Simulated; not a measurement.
# AgO: a two-dimensional strain map

This session takes AgO and sets out to map the energy over biaxial and axial strain.

Program: an electronic-structure code. Level of theory: DFT r2SCAN, scalar-relativistic, plane waves, PAW. These are calculated values, not measurements.

1 further run of the same task is left out (it didn't finish).

## Step 1: The system as given

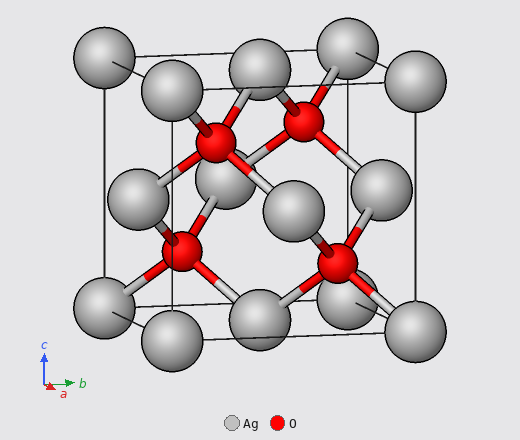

Start, viewed slightly off an axis; silver light grey, oxygen red. Atoms on the faces are drawn again on the opposite ones. The cell drawn here is the conventional one.

As a file:

```cif
data_structure
_symmetry_space_group_name_H-M 'P 1'
_symmetry_Int_Tables_number 1
_cell_length_a 3.4054
_cell_length_b 3.4054
_cell_length_c 3.4054
_cell_angle_alpha 60.000
_cell_angle_beta 60.000
_cell_angle_gamma 60.000
_cell_volume 27.93
loop_
_atom_site_label
_atom_site_type_symbol
_atom_site_fract_x
_atom_site_fract_y
_atom_site_fract_z
_atom_site_occupancy
Ag1 Ag 0.00000 0.00000 0.00000 1
O1 O 0.75000 0.75000 0.75000 1
```

The cell is taken as given, not relaxed at this level.

## Step 2: The undisturbed cell

File input.yaml:

```yaml
crystal:
  lattice:
    - [0.0, 2.408, 2.408]
    - [2.408, 0.0, 2.408]
    - [2.408, 2.408, 0.0]
  atoms:
    - { symbol: Ag, position: [0.0, 0.0, 0.0], spin: 0.28 }
    - { symbol: O, position: [0.75, 0.75, 0.75], spin: 0.36 }
basis:
  ecutwfc: 500
kpoints:
  mp_grid: { grid: [18, 18, 18] }
hamiltonian:
  xc: r2scan
scf:
  occupations: { method: gaussian, width: 0.15 }
output:
  forces: true
  stress: true
  eigenvalues: true
  populations: true
magnetization:
  spin_polarized: true
```

Started as:

```
> dft run input.yaml --threads 1 --pin off --max-ram 2560MiB --backend cpu --events-out ev --progress --plain --runs-dir out
```

Standard output (excerpt; [...] marks lines left out):

```text
Warning: RAYON_NUM_THREADS=1 ignored (pool sized by the plan → 1); use --threads N
[...]
Pseudopotentials: kind: paw
Pseudopotential: Ag, paw, valence charge 19, recommended cutoff 500 eV (meta_gga), Ag.paw
Pseudopotential: O, paw, valence charge 6, recommended cutoff 500 eV (meta_gga), O.paw
Functional definition: r2SCAN
[...]
Crystal: 2 atoms, lattice volume = 27.925 Å³
Basis set: ecut = 500 eV, 725 PW (Γ), exchange–correlation on 100×100×100 points (64 copies of the dense FFT grid, shifted against one another)
Bands: 17, of which v1, the nominal top of the filled ones, is band 13 counted from 1 (12 counted from 0)
Symmetry: 24 space group operations
Space group: F-43m (ITA 216), of the structure as read, at distance tolerance 3.0e-5 Å
Magnetic group: BNS 216.74 (UNI 1576), of the structure as read, at distance tolerance 3.0e-5 Å
k-points: 195 of 5832 (time reversal used)
[...]
Starting moments: Σ|m| = 0.64 μB on 2 of 2 sites
[...]
SCF iter   1: F=—  HF=-8169.381068 eV  |F-HF|=—  |Δ(HF+E_count)|=         —  Δρ=2.83e-2 (↑2.29e-2 ↓2.83e-2)  dr2=4.32e-1  dr2_τ=4.92e-3  dr2_m=8.79e-3  M=0.464 μB ∫|m|=0.477 μB  β_m=0.30  ethr=1.72e-3  ⟨swp⟩=1.0  Hψ=38435  notcnv=0
[...]
spin=Collinear: Kerker preconditioning applied to the charge; magnetization (m = ρ↑ − ρ↓) channel mixes plain (no charge-response kernel on spin).
[...]
this state was not tested for a lower state beside it, because the mixer in use, unlike msr1, does not test its closes by its own steps (another_mixer; see scf.mixing.algorithm and scf.lower_state_search)
SCF converged after 32 iterations
Magnetization: 0.0005 μB (12.5002 up, 12.4998 down)
Absolute magnetization: 0.0005 μB (∫|ρ↑−ρ↓|, with the PAW one-centre terms)
Spin contamination: 0.0000 ħ² per cell (⟨S²⟩ above its minimum at these occupations)
Per-site moments (μB) at R_I (Å): [(0.0002026665056849084, 0.8602230335790828), (0.000263199005807729, 0.8602230335790828)]
Free energy (F): -8169.398783 eV
[...]
E sigma→0 (E₀):  -8169.387232 eV
Entropy (-TS):   -0.023101 eV (-11.550 meV/atom)
Fermi energy:    10.987234 eV
[...]
--- Forces (eV/Å), atoms counted from 1 ---
  atom   1  Ag     0.00000000     0.00000000    -0.00000000
  atom   2  O     -0.00000000     0.00000000     0.00000000
[...]
--- Stress (GPa, compression-positive) ---
       14.145146       0.000000      -0.000000
        0.000000      14.145146      -0.000000
       -0.000000      -0.000000      14.145146
  P = ⅓ Tr σ = 14.1451 GPa (141.451 kbar)
--- Band table (eV; the first three rows and the last of 390) ---
  k-point 0 ↑: bands = ["-82.6277", "-45.2430", "-45.2430", "-45.2430", "-8.5288", "4.7561", "4.7561", "4.7561", "7.5948", "7.5948", "11.5800", "11.9063", "11.9063", "11.9063", "25.9577", "25.9577", "25.9577"]
[...]
--- Löwdin populations: 2 sites ---
  site symbol       q [e]    m [muB]
     0     Ag     17.9452     0.0002
     1      O      6.9126     0.0003
  spilling = 0.005692 (of n_electrons = 25.000000)
```

Wall time 2.1 min (1 thread of Oxide Virtual Turin-like (Zen 5), shared host); peak memory 0.6 GiB.

Site by site:

```csv
atom,Löwdin electrons
Ag1,17.95
O2,6.91
```

The reference gives a free energy of -8169.3988 eV, pressure 14.15 GPa, largest force 0.000 eV/Å and gap on the mesh none (metal).

## Step 3: The scan: a two-dimensional strain map

The cell is strained by p along both x and y and by q along z, with fractional coordinates fixed.

## Step 4: At p = -0.030, q = -0.030

Changes to input.yaml since step 2:

```diff
@@ -2,5 +2,5 @@
   lattice:
-    - [0.0, 2.408, 2.408]
-    - [2.408, 0.0, 2.408]
-    - [2.408, 2.408, 0.0]
+    - [0.0, 2.33576, 2.33576]
+    - [2.33576, 0.0, 2.33576]
+    - [2.33576, 2.33576, 0.0]
   atoms:
```

Started as:

```
> dft run input.yaml --threads 1 --pin off --max-ram 2560MiB --backend cpu --events-out ev --progress --plain --runs-dir out
```

Standard output (excerpt; [...] marks lines left out):

```text
Warning: RAYON_NUM_THREADS=1 ignored (pool sized by the plan → 1); use --threads N
[...]
[... 4 set-up lines as earlier in the session ...]
[...]
Crystal: 2 atoms, lattice volume = 25.487 Å³
Basis set: ecut = 500 eV, 645 PW (Γ), exchange–correlation on 100×100×100 points (64 copies of the dense FFT grid, shifted against one another)
Bands: 17, of which v1, the nominal top of the filled ones, is band 13 counted from 1 (12 counted from 0)
[... 1 set-up line as earlier in the session ...]
Space group: F-43m (ITA 216), of the structure as read, at distance tolerance 2.9e-5 Å
Magnetic group: BNS 216.74 (UNI 1576), of the structure as read, at distance tolerance 2.9e-5 Å
k-points: 195 of 5832 (time reversal used)
[...]
Starting moments: Σ|m| = 0.64 μB on 2 of 2 sites
[...]
WARN: the starting moments were not kept: the SCF closed with an absolute magnetisation of 1.2e-4 μB, where they sum to 0.64 μB in size (2 sites). That is at most 0.1 of that sum. Measured as dr2_m measures the in/out step, that magnetisation stands 9.4e-9 eV from none, at or under the [...]
Spin contamination: 0.0000 ħ² per cell (⟨S²⟩ above its minimum at these occupations)
Per-site moments (μB) at R_I (Å): [(4.990133135195435e-5, 0.8344163425717105), (6.039004313307583e-5, 0.8344163425717105)]
Free energy (F): -8169.048772 eV
[...]
E sigma→0 (E₀):  -8169.038563 eV
Entropy (-TS):   -0.020418 eV (-10.209 meV/atom)
Fermi energy:    12.889386 eV
[...]
--- Forces (eV/Å), atoms counted from 1 ---
  atom   1  Ag     0.00000000    -0.00000000     0.00000000
  atom   2  O     -0.00000000     0.00000000    -0.00000000
[...]
--- Stress (GPa, compression-positive) ---
       33.380484      -0.000000      -0.000000
        0.000000      33.380484      -0.000000
       -0.000000      -0.000000      33.380484
  P = ⅓ Tr σ = 33.3805 GPa (333.805 kbar)
--- Band table (eV; the first three rows and the last of 390) ---
  k-point 0 ↑: bands = ["-81.0616", "-43.6810", "-43.6810", "-43.6810", "-7.3901", "5.8424", "5.8424", "5.8424", "9.1314", "9.1314", "13.3279", "13.9214", "13.9214", "13.9214", "28.2906", "28.2906", "28.2906"]
[...]
--- Löwdin populations: 2 sites ---
  site symbol       q [e]    m [muB]
     0     Ag     17.9173     0.0000
     1      O      6.9311     0.0001
  spilling = 0.006062 (of n_electrons = 25.000000)
```

Run time: 90 s. Hardware: 1 thread of Oxide Virtual Turin-like (Zen 5), shared host; peak memory 0.59 GiB.

Per atom:

| atom | Löwdin electrons |
| --- | --- |
| Ag1 | 17.92 |
| O2 | 6.93 |

The Löwdin counts miss 0.15 of the 25 electrons, which the atomic orbitals do not span, so they are no charges.

## Step 5: p = -0.030, q = 0.000

Changes to input.yaml since step 4:

```diff
@@ -2,4 +2,4 @@
   lattice:
-    - [0.0, 2.33576, 2.33576]
-    - [2.33576, 0.0, 2.33576]
+    - [0.0, 2.33576, 2.408]
+    - [2.33576, 0.0, 2.408]
     - [2.33576, 2.33576, 0.0]
```

Started as:

```
> dft run input.yaml --threads 1 --pin off --max-ram 2560MiB --backend cpu --events-out ev --progress --plain --runs-dir out
```

Standard output (excerpt; [...] marks lines left out):

```text
[...]
WARN: the starting moments were not kept: the SCF closed with an absolute magnetisation of 1.8e-4 μB, where they sum to 0.64 μB in size (2 sites). That is at most 0.1 of that sum. Measured as dr2_m measures the in/out step, that magnetisation stands 2.2e-8 eV from none, at or under the [...]
this state was not tested for a lower state beside it, because the mixer in use, unlike msr1, does not test its closes by its own steps (another_mixer; see scf.mixing.algorithm and scf.lower_state_search)
SCF converged after 21 iterations
Magnetization: -0.0002 μB (12.4999 up, 12.5001 down)
Absolute magnetization: 0.0002 μB (∫|ρ↑−ρ↓|, with the PAW one-centre terms)
Spin contamination: 0.0000 ħ² per cell (⟨S²⟩ above its minimum at these occupations)
Per-site moments (μB) at R_I (Å): [(-7.647521237168197e-5, 0.8431063461986867), (-9.482261587750916e-5, 0.8431063461986867)]
Free energy (F): -8169.197740 eV
[...]
E sigma→0 (E₀):  -8169.187095 eV
Entropy (-TS):   -0.021290 eV (-10.645 meV/atom)
Fermi energy:    12.232296 eV
[...]
--- Forces (eV/Å), atoms counted from 1 ---
  atom   1  Ag     0.00000000    -0.00000000    -0.00000000
  atom   2  O     -0.00000000     0.00000000     0.00000000
[...]
--- Stress (GPa, compression-positive) ---
       25.406868       0.000000      -0.000000
        0.000000      25.406868      -0.000000
       -0.000000      -0.000000      27.236472
  P = ⅓ Tr σ = 26.0167 GPa (260.167 kbar)
--- Band table (eV; the first three rows and the last of 960) ---
  k-point 0 ↑: bands = ["-81.6005", "-44.2275", "-44.2135", "-44.2135", "-7.7783", "5.4367", "5.4952", "5.4952", "8.5467", "8.6582", "12.7292", "13.1502", "13.2553", "13.2553", "27.4619", "27.5203", "27.5203"]
[...]
--- Löwdin populations: 2 sites ---
  site symbol       q [e]    m [muB]
     0     Ag     17.9270    -0.0001
     1      O      6.9249    -0.0001
  spilling = 0.005927 (of n_electrons = 25.000000)
```

Run time: 4.1 min. Hardware: 1 thread of Oxide Virtual Turin-like (Zen 5), shared host; peak memory 0.86 GiB.

## Step 6: p = -0.030, q = 0.030

Changes to input.yaml since step 5:

```diff
@@ -2,4 +2,4 @@
   lattice:
-    - [0.0, 2.33576, 2.408]
-    - [2.33576, 0.0, 2.408]
+    - [0.0, 2.33576, 2.48024]
+    - [2.33576, 0.0, 2.48024]
     - [2.33576, 2.33576, 0.0]
```

Started as:

```
> dft run input.yaml --threads 1 --pin off --max-ram 2560MiB --backend cpu --events-out ev --progress --plain --runs-dir out
```

Standard output (excerpt; [...] marks lines left out):

```text
Warning: RAYON_NUM_THREADS=1 ignored (pool sized by the plan → 1); use --threads N
[...]
[... 4 set-up lines as earlier in the session ...]
[...]
Crystal: 2 atoms, lattice volume = 27.063 Å³
Basis set: ecut = 500 eV, 701 PW (Γ), exchange–correlation on 100×100×100 points (64 copies of the dense FFT grid, shifted against one another)
Bands: 17, of which v1, the nominal top of the filled ones, is band 13 counted from 1 (12 counted from 0)
Symmetry: 8 space group operations
Space group: I-4m2 (ITA 119), of the structure as read, at distance tolerance 3.0e-5 Å
Magnetic group: BNS 119.315 (UNI 975), of the structure as read, at distance tolerance 3.0e-5 Å
k-points: 480 of 5832 (time reversal used)
[...]
Starting moments: Σ|m| = 0.64 μB on 2 of 2 sites
[...]
WARN: the starting moments were not kept: the SCF closed with an absolute magnetisation of 2.0e-4 μB, where they sum to 0.64 μB in size (2 sites). That is at most 0.1 of that sum. Measured as dr2_m measures the in/out step, that magnetisation stands 2.7e-8 eV from none, at or under the [...]
Spin contamination: 0.0000 ħ² per cell (⟨S²⟩ above its minimum at these occupations)
Per-site moments (μB) at R_I (Å): [(8.338624614538556e-5, 0.8519682972099079), (0.00010526118231636844, 0.8519682972099079)]
Free energy (F): -8169.317315 eV
[...]
E sigma→0 (E₀):  -8169.306184 eV
Entropy (-TS):   -0.022263 eV (-11.131 meV/atom)
Fermi energy:    11.611156 eV
[...]
--- Forces (eV/Å), atoms counted from 1 ---
  atom   1  Ag     0.00000000     0.00000000    -0.00000000
  atom   2  O     -0.00000000     0.00000000     0.00000000
[...]
--- Stress (GPa, compression-positive) ---
       18.580151       0.000000      -0.000000
       -0.000000      18.580151      -0.000000
       -0.000000      -0.000000      21.428733
  P = ⅓ Tr σ = 19.5297 GPa (195.297 kbar)
--- Band table (eV; the first three rows and the last of 960) ---
  k-point 0 ↑: bands = ["-82.1120", "-44.7455", "-44.7193", "-44.7193", "-8.1425", "5.0608", "5.1767", "5.1767", "7.9932", "8.2034", "12.1684", "12.4098", "12.6146", "12.6146", "26.7086", "26.7912", "26.7912"]
[...]
--- Löwdin populations: 2 sites ---
  site symbol       q [e]    m [muB]
     0     Ag     17.9372     0.0001
     1      O      6.9181     0.0001
  spilling = 0.005789 (of n_electrons = 25.000000)
```

Run time: 4.1 min. Hardware: 1 thread of Oxide Virtual Turin-like (Zen 5), shared host; peak memory 0.88 GiB.

[end of part 1 of 2]
